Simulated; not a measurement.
# Band structure of GeSe

Four layers of GeSe, with a = 3.863 Å and b = 4.133 Å in the plane. The bands below were calculated with the LDA functional (a plane-wave cutoff of 420 eV and 8 × 8 × 1 k-points). Dots are the computed points. Zero is the top of the valence band.

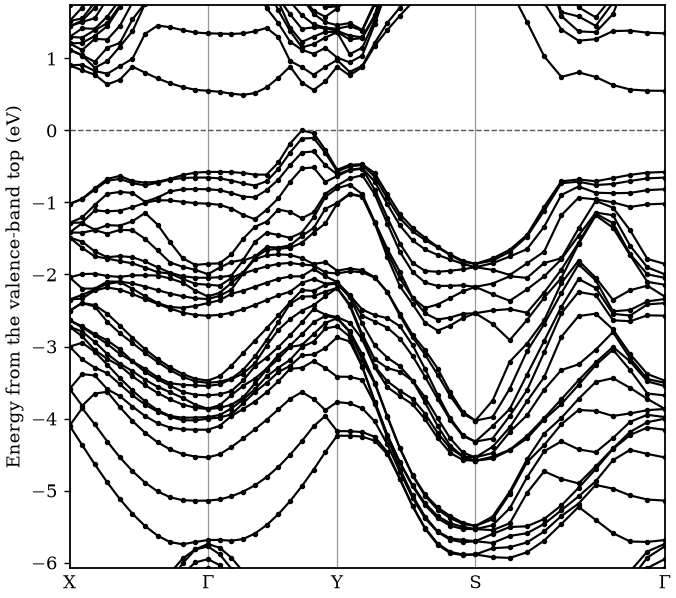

**Where on the path does the valence band peak?** Between Y and Γ (about 27 % of the way from Y).

**Where is the bottom of the conduction band?** Between Γ and Y (about 27 % of the way from Γ).

**Is the gap on this path direct, and how large is it?** Indirect, 0.49 eV; the smallest vertical gap is 0.60 eV.

LDA as a rule gives too small a gap, so the measured one is probably larger. The run leaves out spin–orbit coupling, which splits some of these bands by up to a few tenths of an eV.

Measured cost: 1.9 min on 4 threads of Arm Neoverse V1, shared host (SCF and bands, LDA, GeSe, 16 atoms, k-mesh 8×8×1, cutoff 420 eV).
